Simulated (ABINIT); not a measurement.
# BaS (Fm-3m): G0W0 in ABINIT against the k mesh, part 2 of 2

Wanted: the cheapest k mesh that holds the gap of BaS (Fm-3m).

ABINIT 10.8.3; LDA and many-body steps on it, plane waves. Known limits of the many-body steps: not at the basis limit; no spin-orbit coupling.

So far. Step 4 (Empty states on the mesh, 6×6×6 mesh, 38 bands): On this mesh the gap is 1.948 eV. Step 5 (Screening, 2×2×2 mesh, 34 bands, screening to 106.1 eV): Local fields lower ε∞ by 15 %. On a Γ-centred mesh this coarse the value itself is usually too large, while a short band sum pulls it down.

### Step 8. 4×4×4

The self-energy is evaluated for the states that the input lists, and the levels follow from it, in one-shot runs by the linearised quasiparticle equation.

This step: G0W0 on LDA, plane waves, norm-conserving pseudopotentials.

Input file run.abi:

```
acell 3*1.0 Angstrom
rprim 
  0.000000000000 3.193750000000 3.193750000000
  3.193750000000 0.000000000000 3.193750000000
  3.193750000000 3.193750000000 0.000000000000
ntypat 2
znucl 56 16
natom 2
typat 1 2
xred 
  0.000000000000 0.000000000000 0.000000000000
  0.500000000000 0.500000000000 0.500000000000
pp_dirpath "pseudos"
pseudos "Ba.upf, S.upf"
ecut 21
ngkpt 4 4 4
nshiftk 1
shiftk 0 0 0
kptopt 1
chksymbreak 0
istwfk *1
occopt 1
irdwfk 1
optdriver 4
nband 34
gwcalctyp 0
ecutsigx 21
symsigma 1
nkptgw 2
kptgw 
  0.0000000000 0.0000000000 0.0000000000
  0.5000000000 0.5000000000 0.0000000000
bdgw 
  6 12
  7 10
ecuteps 3.9
irdscr 1
ppmodel 1
indata_prefix "in"
outdata_prefix "out"
tmpdata_prefix "tmp"
```

Launch:

```console
$ OMP_NUM_THREADS=1 mpirun -n 4 abinit run.abi > log
```

Numbers of over 12 decimals in the logs are rounded to 6 here.

Output:

```text
.Version 10.8.3 of ABINIT. v10.8.2 released Aug 2026.

 Symmetries : space group Fm -3 m (#225); Bravais cF (face-center cubic)
[... echo of the input left out ...]
== DATASET  1 ==================================================================
-   mpi_nproc: 4, omp_nthreads: 1 (-1 if OMP is not activated)

--- !DatasetInfo
iteration_state: {dtset: 1, }
dimensions: {natom: 2, nkpt: 8, mband: 34, nsppol: 1, nspinor: 1, nspden: 1, mpw: 2085, }
cutoff_energies: {ecut:  21.0, pawecutdg:  -1.0, }
electrons: {nelect:   1.60000000E+01, charge:   0.00000000E+00, occopt:   1.00000000E+00, tsmear:   1.00000000E-02, }

 SIGMA: Calculation of the GW corrections

 Based on a program developped by R.W. Godby, V. Olevano, G. Onida, and L. Reining.
 Incorporated in ABINIT by V. Olevano, G.-M. Rignanese, and M. Torrent.
.Using double precision arithmetic ; gwpc =  8

[... cell and pseudopotentials left out ...]
--------------------------------------------------------------------------------

 ==== K-mesh for the wavefunctions ====
 Number of points in the irreducible wedge :     8
[... list of points left out ...]
 Together with 48 symmetry operations and time-reversal symmetry
 yields    64 points in the full Brillouin Zone.

 ==== Q-mesh for screening function ====
 Number of points in the irreducible wedge :     8
[... list of points left out ...]
 Together with 48 symmetry operations and time-reversal symmetry
 yields    64 points in the full Brillouin Zone.

 vcoul_init : cutoff-mode = AUXILIARY_FUNCTION
 q-points for optical limit:   1
     1)      0.000010    0.000020    0.000030
 setmesh: FFT mesh size selected  =    36x   36x   36
          total number of points  =        46656

 Number of electrons calculated from density =   16.0000; Expected =   16.0000
[...]
number of omega for Sigma on real axis              0
 max omega for Sigma on real axis  [eV]           0.00
 zcut for avoiding poles [eV]                     0.10

 EPSILON^-1 parameters (SCR file):
 dimension of the eps^-1 matrix on file            169
 dimension of the eps^-1 matrix used               169
 number of plane-waves for wavefunctions          2085
 number of bands                                    34
 number of q-points in IBZ                           8
 number of frequencies                               2
 number of real frequencies                          1
 number of imag frequencies                          1

 matrix elements of self-energy operator (all in [eV])

 Perturbative Calculation

--- !SelfEnergy_ee
iteration_state: {dtset: 1, }
kpoint     : [   0.000,    0.000,    0.000, ]
spin       : 1
KS_gap     :    3.322
QP_gap     :    4.694
Delta_QP_KS:    1.372
data: !SigmaeeData |
     Band     E0 <VxcDFT>   SigX SigC(E0)      Z dSigC/dE  Sig(E)    E-E0       E
        6   3.496 -12.514 -15.654   2.582   0.769  -0.301 -12.943  -0.429   3.068
        7   3.496 -12.514 -15.654   2.582   0.769  -0.301 -12.943  -0.429   3.068
        8   3.496 -12.514 -15.654   2.582   0.769  -0.301 -12.943  -0.429   3.068
[...]
--- !SelfEnergy_ee
iteration_state: {dtset: 1, }
kpoint     : [   0.500,    0.500,    0.000, ]
spin       : 1
KS_gap     :    2.079
QP_gap     :    3.514
Delta_QP_KS:    1.435
data: !SigmaeeData |
     Band     E0 <VxcDFT>   SigX SigC(E0)      Z dSigC/dE  Sig(E)    E-E0       E
[...]
9   5.444  -8.311  -4.177  -2.939   0.827  -0.209  -7.323   0.988   6.433
       10   9.358 -10.044  -4.958  -3.397   0.817  -0.224  -8.664   1.380  10.737

== END DATASET(S) ==============================================================
================================================================================

 -outvars: echo values of variables after computation  --------
           etotal      0.0000000000E+00
            nband          34
             nkpt           8
          spgroup         225
 [... the other variables as echoed above ...]

 Calculation completed.
```

It took 3.2 s on 4 MPI ranks of Arm Neoverse V2, shared host; peak memory 0.45 GiB.

This step gave:

| Quantity | Value |
| --- | --- |
| G0W0 gap on the points computed | 3.365 eV |
| starting gap on the mesh | 1.948 eV |
| k of the valence top | 0, 0, 0 |
| k of the conduction bottom | 0.5, 0.5, 0 |
| Z at the valence top | 0.769 |
| Z at the conduction bottom | 0.827 |
| least direct G0W0 gap on the computed points | 3.514 eV |

The gap on the mesh goes from 1.95 eV to 3.36 eV, a correction of +1.42 eV.

### Step 9. Screening, 6×6×6 mesh, 34 bands, screening to 106.1 eV

This step: RPA screening on LDA, plane waves, norm-conserving pseudopotentials.

Edit run.abi of step 8 so:

```diff
@@ -15,3 +15,3 @@
 ecut 21
-ngkpt 4 4 4
+ngkpt 6 6 6
 nshiftk 1
@@ -23,17 +23,8 @@
 irdwfk 1
-optdriver 4
+optdriver 3
 nband 34
-gwcalctyp 0
-ecutsigx 21
-symsigma 1
-nkptgw 2
-kptgw 
-  0.0000000000 0.0000000000 0.0000000000
-  0.5000000000 0.5000000000 0.0000000000
-bdgw 
-  6 12
-  7 10
 ecuteps 3.9
-irdscr 1
-ppmodel 1
+inclvkb 2
+awtr 1
+symchi 1
 indata_prefix "in"
```

Output:

```text
.Version 10.8.3 of ABINIT. v10.8.2 released Aug 2026.

 Symmetries : space group Fm -3 m (#225); Bravais cF (face-center cubic)
[... echo of the input left out ...]
== DATASET  1 ==================================================================
-   mpi_nproc: 4, omp_nthreads: 1 (-1 if OMP is not activated)

--- !DatasetInfo
iteration_state: {dtset: 1, }
dimensions: {natom: 2, nkpt: 16, mband: 34, nsppol: 1, nspinor: 1, nspden: 1, mpw: 2085, }
cutoff_energies: {ecut:  21.0, pawecutdg:  -1.0, }
[...]
--------------------------------------------------------------------------------
[... chi0 elements left out ...]
 For q-point:  0.000010 0.000020 0.000030
  dielectric constant =   4.7982
  dielectric constant without local fields =   5.6652

  Average fulfillment of the sum rule on Im[epsilon] for q-point    1 :     52.26  [%]
[... wings left out ...]
  q-point number  2        q = ( 0.166667, 0.000000, 0.000000) [r.l.u.]
--------------------------------------------------------------------------------
[... chi0 elements left out ...]
  Average fulfillment of the sum rule on Im[epsilon] for q-point    2 :     87.25  [%]

 [... 14 further q-points ...]
```

Elapsed: 17 s, on 4 MPI ranks; peak memory 0.6 GiB.

This step gave:

* ε∞ with local fields, on this mesh, along the program's q direction: 4.798
* the same without local fields: 5.665
* plasma frequency: 18.40 eV
* plane waves in the screening matrix: 169

### Step 10. 6×6×6

This step: G0W0 on LDA, plane waves, norm-conserving pseudopotentials.

Edit run.abi of step 9 so:

```diff
@@ -23,8 +23,17 @@
 irdwfk 1
-optdriver 3
+optdriver 4
 nband 34
+gwcalctyp 0
+ecutsigx 21
+symsigma 1
+nkptgw 2
+kptgw 
+  0.0000000000 0.0000000000 0.0000000000
+  0.5000000000 0.5000000000 0.0000000000
+bdgw 
+  6 12
+  7 10
 ecuteps 3.9
-inclvkb 2
-awtr 1
-symchi 1
+irdscr 1
+ppmodel 1
 indata_prefix "in"
```

Output:

```text
.Version 10.8.3 of ABINIT. v10.8.2 released Aug 2026.

 Symmetries : space group Fm -3 m (#225); Bravais cF (face-center cubic)
[... echo of the input left out ...]
== DATASET  1 ==================================================================
-   mpi_nproc: 4, omp_nthreads: 1 (-1 if OMP is not activated)

--- !DatasetInfo
iteration_state: {dtset: 1, }
dimensions: {natom: 2, nkpt: 16, mband: 34, nsppol: 1, nspinor: 1, nspden: 1, mpw: 2085, }
cutoff_energies: {ecut:  21.0, pawecutdg:  -1.0, }
[...]
Band     E0 <VxcDFT>   SigX SigC(E0)      Z dSigC/dE  Sig(E)    E-E0       E
[...]
9   5.444  -8.314  -4.237  -2.901   0.827  -0.209  -7.341   0.973   6.417
       10   9.358 -10.046  -4.986  -3.386   0.818  -0.223  -8.677   1.368  10.726

== END DATASET(S) ==============================================================
================================================================================

 -outvars: echo values of variables after computation  --------
           etotal      0.0000000000E+00
            nband          34
             nkpt          16
          spgroup         225
 [... the other variables as echoed above ...]

 Calculation completed.
```

Elapsed: 4.7 s, on 4 MPI ranks; peak memory 0.58 GiB; 18 s of CPU time.

Numbers from this step:

```
G0W0 gap on the points computed              : 3.373 eV
starting gap on the mesh                     : 1.948 eV
k of the valence top                         : 0, 0, 0
k of the conduction bottom                   : 0.5, 0.5, 0
least direct G0W0 gap on the computed points : 3.526 eV
```

Against the run before, the gap moves by +0.008 eV.

### Step 11. Side by side

Times are wall times on 4 MPI ranks of Arm Neoverse V2, shared host, good to a factor of about two. A run's time includes the screening step that it read.

```tsv
run	mesh	bands	screening cutoff (eV)	DFT gap (eV)	gap on the mesh (eV)	direct (eV)	ε∞ used	time
2×2×2	2×2×2	34	106.1	1.948	3.105	3.242	8.89	4.4 s
4×4×4	4×4×4	34	106.1	1.948	3.365	3.514	5.12	7.2 s
6×6×6	6×6×6	34	106.1	1.948	3.373	3.526	4.80	21 s
```

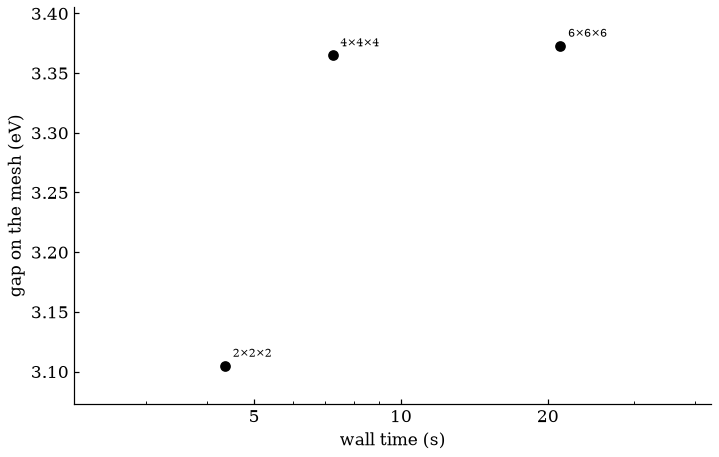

Result against wall time.

### Step 12. Outcome

```yaml
2x2x2: 3.105 eV
4x4x4: 3.365 eV
6x6x6: 3.373 eV
known_limits: not at the basis limit; no spin-orbit coupling; coarse k mesh
```

The setting moved: k mesh. From 2×2×2 to 6×6×6 the gap moves by +0.27 eV, for 4.9 times the time. It holds to 0.03 eV from 4×4×4 on. Bands and screening cutoff are coupled, so a series along one setting does not show full convergence. Bands and cutoff are finite, so the gap is not at the basis limit. The miss can reach some tenths of an eV and take either sign; the mesh is an error of its own. In the G0W0 runs levels were corrected at 2 k points alone, so a gap called «on the mesh» is the least over those, and an edge elsewhere would be missed. The 2×2×2 mesh is coarse for this cell, which bears on the long-range parts of exchange and screening. The many-body steps are scalar-relativistic: spin-orbit coupling is not in them.

[Paths, hosts, dates, memory and timing lines, banners, echoed tables and standing remarks are left out of the program output.]

[Logs are printed without paths, hosts, clocks, repeated set-up lines and the standing remarks that a program may print on its own settings, such as how far it seeks lower states.]

[Runs of the session that timed out or met a known fault of the program may be left out.]

[Hosts, paths, dates, database ids (printed as entryN), source tags and the programs' standing remarks are cut or masked in the printed files.]

[G0W0 gaps are taken among the corrected bands and points alone; a level outside them can change the order at an edge.]

[Where the unnamed code stands beside ABINIT at settings called matched, ABINIT's density can come from a denser mesh and the files from another edition; pairs whose starting gaps differed by over 0.03 eV were left out, so agreement reads better than it is.]
